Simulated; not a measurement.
**Cost against accuracy in the optics of ZnS**

How far do the settings move the optical read-outs of ZnS? The cell comes from an older database entry, whose edges can differ from later determinations, mostly by under a per cent.

Program: an electronic-structure code. Level of theory: DFT, PBE, plane-wave PAW, default files, scalar-relativistic, independent-particle optical response without local fields. Results are calculated unless marked as measured.

The database entry behind the starting cell differs from later determinations by our own check (about 0.1 % short), so it need not match the best structure at ambient conditions.

In doubt: masses and optical values from hybrid runs of this build are listed as unsure, which bears on optical spectra.

## Step 1: The starting structure

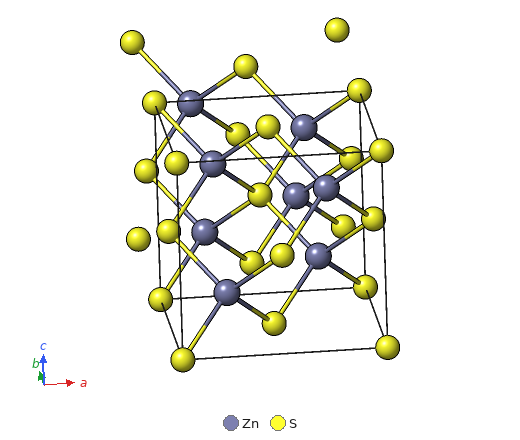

The cell as given, slightly off an axis (zinc blue, sulfur yellow). 1×2×1 cells are drawn. This picture shows the conventional cell, with its axes. Bonds to atoms that aren't drawn are left out. Some periodic images of atoms are drawn too.

## Step 2: Spectrum

The spectrum is a sum over vertical transitions between filled and empty bands at the fixed density, so many empty bands are needed.

input.yaml reads:

```yaml
crystal:
  lattice:
    - [0.0, 2.702, 2.702]
    - [2.702, 0.0, 2.702]
    - [2.702, 2.702, 0.0]
  atoms:
    - { symbol: Zn, position: [0.75, 0.75, 0.75] }
    - { symbol: S, position: [0.0, 0.0, 0.0] }
kpoints:
  mp_grid: { grid: [7, 7, 7] }
scf:
  occupations: { method: fixed }
hamiltonian:
  xc: pbe
  pseudopotentials: { kind: paw }
output:
  optics:
    e_range: [0, 20]
    de: 0.05
    sigma: 0.1
    nscf_kmesh: { grid: [10, 10, 10] }
    bands: { spectra_wanted_up_to: 20 }
```

The run is started by

```
> dft run input.yaml --threads 4 --pin off --max-ram 8192MiB --backend cpu --events-out ev --progress --plain --runs-dir out
```

Numbers of over 12 decimals in the logs are rounded to 6 here.

Log:

```text
[...]
Crystal: 2 atoms, lattice volume = 39.454 Å³
Basis set: ecut = 420 eV, 749 PW (Γ)
Bands: 13, of which v1, the nominal top of the filled ones, is band 9 counted from 1 (8 counted from 0)
[...]
Space group: F-43m (ITA 216), of the structure as read, at distance tolerance 3.4e-5 Å
k-points: 20 of 343 (time reversal used)
[...]
preconditioner: auto → none  [insulator: Δε(μ)=2.102 eV  Ē_g=12.200 eV  n_scr=14 (ndim 8)  ℏωp=25.1 eV  f_vac=0.026  ε∞_Penn≈5.2]
[...]
SCF 1 converged in 8 iterations: F = -4222.729307 eV  dr2 = 3.64e-12
[...]
SCF converged after 8 iterations
Free energy (F): -4222.729307 eV
[...]
Fermi energy:    5.787483 eV
[...]
(head of the table of spectra)
# eps_inf(xx yy zz) = 6.304819 6.304819 6.304819
# eps_inf_bands = all
# eps_inf_summed_bands(xx yy zz) = 6.242698 6.242698 6.242698
# eps_inf_completed(xx yy zz) = 6.304819 6.304819 6.304819
# k_sum = mesh_cells
# eps2_relative_error = 0.0009
# eps_inf_relative_error = 0.0037
# f_sum_n_eff(xx yy zz) = 8.927246 8.927246 8.927246 of n_electrons = 18.000000
# f_sum_n_eff_momentum_only(xx yy zz) = 9.714932 9.714932 9.714932
# n_bands = 30
# n_bands_set_by = photon_energy
# valid_up_to_ev = 31.485545
# evaluated_top_ev = 47.600000
# all_electron_strengths = true
# band_completion = completed
# lanczos_steps = 8
# wanted_up_to_ev = 20.000000
# change_inside_cells = 0.0002 (estimated)
```

It took 6.3 s on 4 threads of Arm Neoverse V2, shared host; peak memory 0.56 GiB; 24 s of CPU time.

This step gave:

| Property | Result |
| --- | --- |
| electronic dielectric constant ε∞, mean over x, y and z (by symmetry where fewer were run) | 6.305 |
| absorption onset, first axis (α over 10⁴ cm⁻¹, or the direct gap if that lies higher) | 2.145 eV |
| main peak of Im epsilon, first axis | 5.940 eV |
| photocurrent from vertical transitions in a film 500 nm thick on a perfect mirror (two passes), AM1.5G, no front reflection, all carriers collected | 11.35 mA/cm² |
| least direct gap on the mesh | 2.109 eV |
| bands summed | 30 |
| spectra valid up to | 31.49 eV |
| program's estimate of the k-sum error in Im epsilon | 0.09 % |
| electrons in the f-sum | 8.927 |

The Im ε, any direction has structure finer than the step of the table below, so its rows give means over 2 eV, whole bins alone (the curve runs from 0 to 20 eV). Peaks (eV: height): 6.0: 21.8, 7.4: 10.6.

The Im ε, any direction by photon energy; means over each step:

```
photon energy (eV)  Im ε, any direction
                 2                0.376
                 4                 3.78
                 6                 9.77
                 8                 6.83
                10                 2.74
                12                 1.50
                14                0.837
                16                0.475
                18                0.397
```

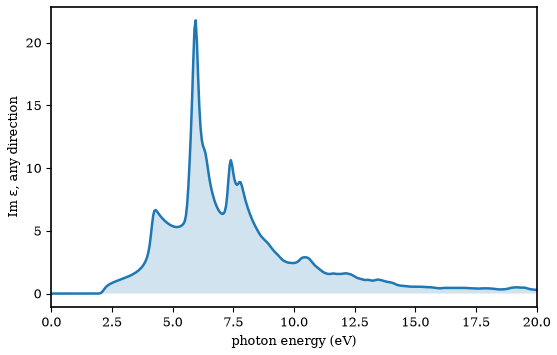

Im ε, any direction, plotted against photon energy.

## Step 3: Base functional on a coarse mesh, 7×7×7

A hybrid is affordable only on a coarse mesh and without interpolation, so the base functional is run as a yardstick in that way too.

input.yaml, the sections that differ from step 2:

```yaml
kpoints:
  mp_grid: { grid: [5, 5, 5] }
scf:
  occupations: { method: fixed }
  n_extra_bands: 12
output:
  optics:
    e_range: [0, 15]
    de: 0.05
    sigma: 0.2
    nscf_kmesh: { grid: [7, 7, 7] }
    kdotp_interpolation: "off"
    bands: scf
# crystal, hamiltonian: as in step 2
```

Log:

```text
[...]
Crystal: 2 atoms, lattice volume = 39.454 Å³
Basis set: ecut = 420 eV, 749 PW (Γ)
Bands: 21, of which v1, the nominal top of the filled ones, is band 9 counted from 1 (8 counted from 0)
[...]
k-points: 10 of 125 (time reversal used)
[...]
SCF 1 converged in 10 iterations: F = -4222.718703 eV  dr2 = 1.82e-14
[...]
SCF converged after 10 iterations
Free energy (F): -4222.718703 eV
[...]
Fermi energy:    5.794440 eV
[...]
(head of the table of spectra)
# eps_inf(xx yy zz) = 6.415016 6.415016 6.415016
# eps_inf_bands = summed_by_request
# eps_inf_summed_bands(xx yy zz) = 6.415016 6.415016 6.415016
# k_sum = mesh_points (output.optics.kdotp_interpolation: off)
# eps_inf_relative_error = 0.0455
# f_sum_n_eff(xx yy zz) = 8.136799 8.136799 8.136799 of n_electrons = 18.000000
# f_sum_n_eff_momentum_only(xx yy zz) = 9.043588 9.043588 9.043588
# n_bands = 21
# valid_up_to_ev = 19.910318
# evaluated_top_ev = 39.450000
# all_electron_strengths = true
```

Run time: 1.2 s. Hardware: 4 threads; peak memory 0.28 GiB.

This step gave:

```
electronic dielectric constant ε∞, mean over x, y and z (by symmetry where fewer were run) : 6.415
least direct gap on the mesh                                                               : 2.106 eV
bands summed                                                                               : 21
spectra valid up to                                                                        : 19.91 eV
electrons in the f-sum                                                                     : 8.137
```

The sum runs over mesh points 0.29 Å⁻¹ apart with no interpolation, so peaks are partly noise of the mesh and static values carry its error.

The runs together. The Im ε by photon energy; read off at these points:

```
photon energy (eV)  base run  base functional on a coarse mesh, 7×7×7
               1.0         0                                        0
               2.0    0.0142                                     1.56
               3.0      1.22                                    0.992
               4.0      3.28                                     8.06
               5.0      5.37                                     8.96
               6.0      20.1                                     17.2
               7.0      6.39                                     6.44
               7.4      10.6                                     13.3
               8.0      7.44                                     5.11
               9.0      3.82                                     5.55
              10.0      2.43                                     1.81
              11.0      2.02                                     2.62
              12.0      1.58                                     1.33
              13.0      1.09                                    0.983
              14.0     0.888                                    0.740
              15.0     0.547                                    0.602
              16.0     0.419                                        -
              17.0     0.452                                        -
              18.0     0.414                                        -
              19.0     0.473                                        -
              20.0     0.293                                        -
```

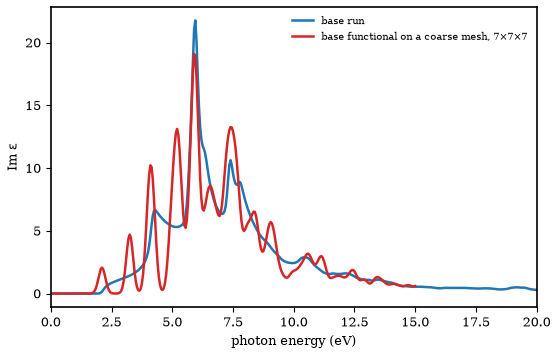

Im ε, plotted against photon energy.

ε∞ goes from 6.30 to 6.42 and the least direct gap stays at 2.11 eV, in 18 % of the base run's time. The lines are 0.2 eV wide here and 0.1 eV there, which moves peaks by itself. This run lacks the estimate for the higher bands; the summed bands alone gave 6.24 in the other.

## Step 4: Hybrid HSE06

With a share of exact exchange the empty bands move up; the electron-hole attraction is still left out at this level.

This step: DFT, HSE06, plane-wave PAW, default files, scalar-relativistic, independent-particle optical response without local fields.

input.yaml, the sections that differ from step 3:

```yaml
hamiltonian:
  xc: hse06
  pseudopotentials: { kind: paw }
output:
  optics:
    e_range: [0, 15]
    de: 0.05
    sigma: 0.2
    nscf_kmesh: { grid: [8, 8, 8] }
    bands: scf
# crystal, kpoints, scf: as in step 3
```

Log:

```text
[...]
Crystal: 2 atoms, lattice volume = 39.454 Å³
Basis set: ecut = 420 eV, 749 PW (Γ)
Bands: 21, of which v1, the nominal top of the filled ones, is band 9 counted from 1 (8 counted from 0)
[...]
k-points: 10 of 125 (time reversal used)
[...]
SCF 4 converged in 3 iterations: F = -4223.394882 eV  dr2 = 6.36e-12
[...]
Free energy (F): -4223.394882 eV
[...]
Fermi energy:    5.054493 eV
[...]
(head of the table of spectra)
# eps_inf(xx yy zz) = 4.900257 4.900257 4.900257
# eps_inf_bands = summed_by_request
# eps_inf_summed_bands(xx yy zz) = 4.900257 4.900257 4.900257
# k_sum = mesh_points (a hybrid's exchange is known at the k-points alone)
# f_sum_n_eff(xx yy zz) = 9.125136 9.125136 9.125136 of n_electrons = 18.000000
# f_sum_n_eff_momentum_only(xx yy zz) = 7.860041 7.860041 7.860041
# n_bands = 21
# valid_up_to_ev = 14.066161
# loss_band_truncation_warned_of = loss_summed_bands_xx loss_summed_bands_yy loss_summed_bands_zz
# evaluated_top_ev = 42.900000
# all_electron_strengths = true
```

Run time: 3.3 min. Hardware: 4 threads; peak memory 0.83 GiB.

This step gave:

| Property | Result |
| --- | --- |
| electronic dielectric constant ε∞, mean over x, y and z (by symmetry where fewer were run) | 4.900 |
| least direct gap on the mesh | 3.340 eV |
| spectra valid up to | 14.07 eV |
| electrons in the f-sum | 9.125 |

The sum runs over mesh points 0.25 Å⁻¹ apart with no interpolation, so peaks are partly noise of the mesh and static values carry its error.

The runs together. Im ε against photon energy; read off at these points:

```
photon energy (eV)  yardstick  hybrid HSE06
               1.0          0             0
               2.0       1.56             0
               3.0      0.992        0.0407
               4.0       8.06         0.243
               5.0       8.96          1.95
               5.2       13.1          4.41
               6.0       17.2          5.45
               6.6       8.50          4.86
               7.0       6.44          13.5
               7.4       13.3          8.51
               8.0       5.11          6.54
               8.6       4.13          10.1
               9.0       5.55          6.47
              10.0       1.81          4.38
              11.0       2.62          1.31
              12.0       1.33          2.27
              13.0      0.983          1.63
              14.0      0.740          1.77
              15.0      0.602             -
```

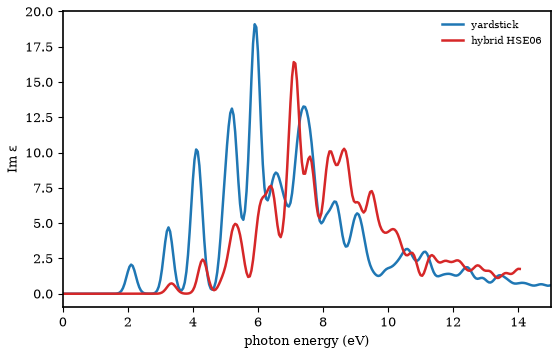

Im ε, plotted against photon energy.

Against “base functional on a coarse mesh, 7×7×7”: ε∞ goes from 6.42 to 4.90 and the least direct gap goes from 2.11 to 3.34 eV, at 169 times that run's time.

## Step 5: Functional r2SCAN

r2SCAN is a meta-GGA; through the kinetic-energy density it tends to open gaps somewhat over a GGA.

This step: DFT, r2SCAN, plane-wave PAW, default files, scalar-relativistic, independent-particle optical response without local fields.

input.yaml reads:

```yaml
crystal:
  lattice:
    - [0.0, 2.702, 2.702]
    - [2.702, 0.0, 2.702]
    - [2.702, 2.702, 0.0]
  atoms:
    - { symbol: Zn, position: [0.75, 0.75, 0.75] }
    - { symbol: S, position: [0.0, 0.0, 0.0] }
kpoints:
  mp_grid: { grid: [7, 7, 7] }
scf:
  occupations: { method: fixed }
hamiltonian:
  xc: r2scan
  pseudopotentials: { kind: paw }
output:
  optics:
    e_range: [0, 20]
    de: 0.05
    sigma: 0.1
    nscf_kmesh: { grid: [10, 10, 10] }
    bands: { spectra_wanted_up_to: 20 }
```

Log:

```text
[...]
Crystal: 2 atoms, lattice volume = 39.454 Å³
Basis set: ecut = 500 eV, 965 PW (Γ), exchange–correlation on 120×120×120 points (64 copies of the dense FFT grid, shifted against one another)
Bands: 13, of which v1, the nominal top of the filled ones, is band 9 counted from 1 (8 counted from 0)
[...]
k-points: 20 of 343 (time reversal used)
[...]
SCF 1 converged in 8 iterations: F = -4233.449127 eV  dr2 = 2.36e-12
[...]
SCF converged after 8 iterations
Free energy (F): -4233.449127 eV
[...]
Fermi energy:    5.509168 eV
[...]
(head of the table of spectra)
# eps_inf(xx yy zz) = 5.630632 5.630632 5.630632
# eps_inf_bands = all
# eps_inf_summed_bands(xx yy zz) = 5.570950 5.570950 5.570950
# eps_inf_completed(xx yy zz) = 5.630632 5.630632 5.630632
# k_sum = mesh_cells
# eps2_relative_error = 0.0009
# eps_inf_relative_error = 0.0037
# f_sum_n_eff(xx yy zz) = 9.303382 9.303382 9.303382 of n_electrons = 18.000000
# f_sum_n_eff_momentum_only(xx yy zz) = 9.198575 9.198575 9.198575
# n_bands = 30
# n_bands_set_by = photon_energy
# valid_up_to_ev = 32.815069
# evaluated_top_ev = 49.800000
# all_electron_strengths = true
# band_completion = completed
# lanczos_steps = 8
# wanted_up_to_ev = 20.000000
# change_inside_cells = 0.0002 (estimated)
```

Elapsed: 10 s, on 4 threads; peak memory 0.68 GiB.

Read-outs, printed or worked out from the files:

* electronic dielectric constant ε∞, mean over x, y and z (by symmetry where fewer were run): 5.631
* absorption onset, first axis (α over 10⁴ cm⁻¹, or the direct gap if that lies higher): 2.696 eV
* main peak of Im epsilon, first axis: 6.390 eV
* photocurrent from vertical transitions in a film 500 nm thick on a perfect mirror (two passes), AM1.5G, no front reflection, all carriers collected: 3.923 mA/cm²
* least direct gap on the mesh: 2.665 eV
* bands summed: 30
* spectra valid up to: 32.82 eV
* electrons in the f-sum: 9.303

The Im ε has structure finer than the step of the table below, so its rows give means over 2 eV, whole bins alone (the curve runs from 0 to 20 eV). Peaks (eV: height): base run 6.0: 21.8, 7.4: 10.6; functional r2SCAN 6.4: 20.5, 7.8: 9.85.

The runs together. The Im ε by photon energy; means over each step:

```
photon energy (eV)  base run  functional r2SCAN
                 2     0.376             0.0756
                 4      3.78               2.20
                 6      9.77               8.97
                 8      6.83               7.33
                10      2.74               3.11
                12      1.50               1.87
                14     0.837               1.04
                16     0.475              0.523
                18     0.397              0.432
```

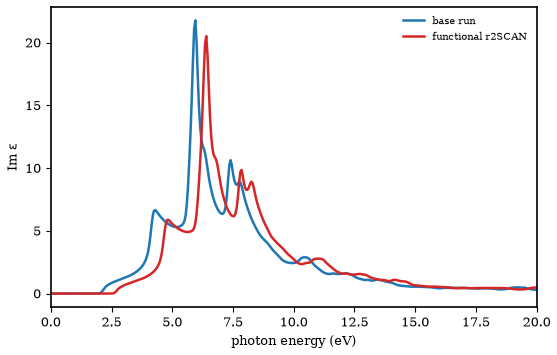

Im ε against photon energy.

ε∞ goes from 6.30 to 5.63, the least direct gap goes from 2.11 to 2.66 eV, the onset goes from 2.14 to 2.70 eV and the main peak goes from 5.94 to 6.39 eV, at 1.6 times the base run's time.

## Step 6: Functional LDA

Another local or semilocal functional on the same cell shows how much of the result is the choice of functional.

This step: DFT, LDA, plane-wave PAW, default files, scalar-relativistic, independent-particle optical response without local fields.

Edit input.yaml of step 5 so:

```diff
@@ -13,3 +13,3 @@
 hamiltonian:
-  xc: r2scan
+  xc: lda
   pseudopotentials: { kind: paw }
```

Log:

```text
[...]
Crystal: 2 atoms, lattice volume = 39.454 Å³
Basis set: ecut = 420 eV, 749 PW (Γ)
Bands: 13, of which v1, the nominal top of the filled ones, is band 9 counted from 1 (8 counted from 0)
[...]
k-points: 20 of 343 (time reversal used)
[...]
SCF 1 converged in 8 iterations: F = -4117.403694 eV  dr2 = 1.45e-12
[...]
SCF converged after 8 iterations
Free energy (F): -4117.403694 eV
[...]
Fermi energy:    5.507422 eV
[...]
(head of the table of spectra)
# eps_inf(xx yy zz) = 6.703076 6.703076 6.703076
# eps_inf_bands = all
# eps_inf_summed_bands(xx yy zz) = 6.640420 6.640420 6.640420
# eps_inf_completed(xx yy zz) = 6.703076 6.703076 6.703076
# k_sum = mesh_cells
# eps2_relative_error = 0.0009
# eps_inf_relative_error = 0.0037
# f_sum_n_eff(xx yy zz) = 8.918015 8.918015 8.918015 of n_electrons = 18.000000
# f_sum_n_eff_momentum_only(xx yy zz) = 9.755520 9.755520 9.755520
# n_bands = 30
# n_bands_set_by = photon_energy
# valid_up_to_ev = 31.261535
# evaluated_top_ev = 47.350000
# all_electron_strengths = true
# band_completion = completed
# lanczos_steps = 8
# wanted_up_to_ev = 20.000000
# change_inside_cells = 0.0002 (estimated)
```

The job ended after 6.3 s (4 threads; peak memory 0.56 GiB; 24 s of CPU time).

Numbers from this step:

```
electronic dielectric constant ε∞, mean over x, y and z (by symmetry where fewer were run)                                                          : 6.703
absorption onset, first axis (α over 10⁴ cm⁻¹, or the direct gap if that lies higher)                                                               : 1.897 eV
main peak of Im epsilon, first axis                                                                                                                 : 5.765 eV
photocurrent from vertical transitions in a film 500 nm thick on a perfect mirror (two passes), AM1.5G, no front reflection, all carriers collected : 16.67 mA/cm²
least direct gap on the mesh                                                                                                                        : 1.857 eV
spectra valid up to                                                                                                                                 : 31.26 eV
electrons in the f-sum                                                                                                                              : 8.918
```

The Im ε has structure finer than the step of the table below, so its rows give means over 2 eV, whole bins alone (the curve runs from 0 to 20 eV). Peaks (eV: height): base run 6.0: 21.8, 7.4: 10.6; functional LDA 5.8: 22.5, 7.2: 10.6.

The runs together. The Im ε by photon energy; means over each step:

```
photon energy (eV)  base run  functional LDA
                 2     0.376           0.583
                 4      3.78            4.43
                 6      9.77            10.2
                 8      6.83            6.69
                10      2.74            2.58
                12      1.50            1.41
                14     0.837           0.803
                16     0.475           0.469
                18     0.397           0.381
```

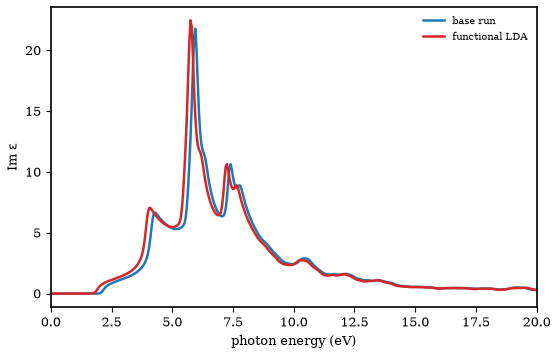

Im ε, plotted against photon energy.

ε∞ goes from 6.30 to 6.70, the least direct gap goes from 2.11 to 1.86 eV, the onset goes from 2.14 to 1.90 eV and the main peak goes from 5.94 to 5.76 eV, at about the same cost.

(Continued in part 2 of 2.)

[Logs are printed without paths, hosts, clocks, repeated set-up lines and the standing remarks that a program may print on its own settings, such as how far it seeks lower states.]

[Hosts, paths, dates, database ids (printed as entryN), source tags and the programs' standing remarks are cut or masked in the printed files.]
